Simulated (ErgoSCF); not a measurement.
# O3 (ozone), run twice

Wanted: the energy of O3 (ozone), B3LYP/DunningDZ.

Program for the calculation: ErgoSCF 3.8.

5 further runs of the same task are left out: 3 that didn't finish, 2 set aside as unsound or not needed.

**Experimental background.**

NIST CCCBDB quotes, for the gas: dipole moment 0.53 D.

The results are compared with them further down.

### 1 Starting point

The species is O3 (3 atoms), meant as a singlet with charge 0. SMILES: `O=[O+][O-]`. The coordinates come from a PBE0-D4/def2-TZVP relaxation.

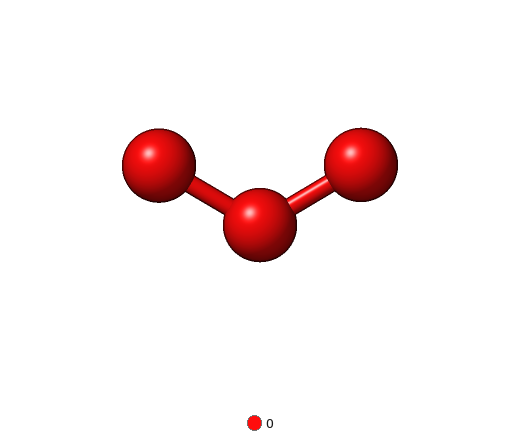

The structure, seen from a chosen angle (oxygen red).

### 2 Try one

Input file run.inp:

```
set_nthreads(1)
molecule_inline
O  1.60381056 -1.01270423 0.77384285
O  -0.43255831 -0.60017702 -0.30122234
O  -1.17125225 1.61288125 -0.47262050
EOF
scf.maxiter = 1
XC.type = "GC2"
charge = 0
scf.output_mulliken_pop = 1
scf.max_number_of_iterations = 83
tmpdir = "."
basis = "DunningDZ"
run "B3LYP-G"
```

Launch:

```bash
$ ergo run.inp
```

The program printed:

```text
INMA ERGO version 3.8
INMA reading input from file run.inp
INMA O (charge=8.0) 1.603811 -1.012704 0.773843
INMA O (charge=8.0) -0.432558 -0.600177 -0.301222
INMA O (charge=8.0) -1.171252 1.612881 -0.472620
ERMA Variable maxiter not found.
```

Standard output:

```text
Inline main molecule with 3 atoms.
line 7: Unknown variable at 'maxiter'
line 7: Aborted.
```

Run time: 0.18 s. Hardware: 1 thread of Intel Xeon at 2.50GHz (Skylake/Cascade Lake), shared host.

### 3 Reading the log

The input was rejected.

The telling line is `line 7: Unknown variable at 'maxiter'`. The fault: the input text is malformed or holds a word that the program doesn't know (`scf.maxiter`).

### 4 Try two

Input file ergo.in:

```
set_nthreads(1)
basis = "DunningDZ"
scf.output_mulliken_pop = 1
scf.max_number_of_iterations = 80
tmpdir = "."
XC.type = "GC2"
molecule_inline
O      1.60381056    -1.01270423     0.77384285
O     -0.43255831    -0.60017702    -0.30122234
O     -1.17125225     1.61288125    -0.47262050
EOF
run "B3LYP-G"
```

Launch:

```bash
$ ergo ergo.in
```

The program printed:

```text
[...]
INDF Weighted mixed functional:
[...]
INSC Energy   1 =       -182.55200041818
[...]
INDE PURIFICATION CONVERGED after 41 iterations
[...]
INDE PURIFICATION CONVERGED after 39 iterations
[...]
INDE PURIFICATION CONVERGED after 39 iterations
[...]
INDE PURIFICATION CONVERGED after 39 iterations
[...]
INDE E(LUMO) - E(HOMO) <=          0.17067973134 =          4.64443211601 eV
[...]
INSC Energy  31 =       -225.37966383587  ( diff     -0.000000000000341 )
[...]
RESC CONVERGED after  31 iterations.
RESC FINAL ENERGY:       -225.37966383587
[...]
INSC SCF: dipole_moment_x [atomic units] =      -0.12022492
INSC SCF: dipole_moment_y [atomic units] =      -0.16679192
INSC SCF: dipole_moment_z [atomic units] =      -0.08371911
[...]
```

Run time: 16 s. Hardware: 1 thread of Intel Xeon at 2.50GHz (Skylake/Cascade Lake), shared host.

### 5 Summary of results

At B3LYP/DunningDZ:

```
     quantity          value
 total energy  -225.37966 Eh
dipole moment         0.56 D
```

What this shows: Mulliken charges run from -0.10 on O1 to +0.19 on O2. The measured dipole moment is 0.53 D (NIST CCCBDB); the computed value is 0.03 D (6 %) too high.
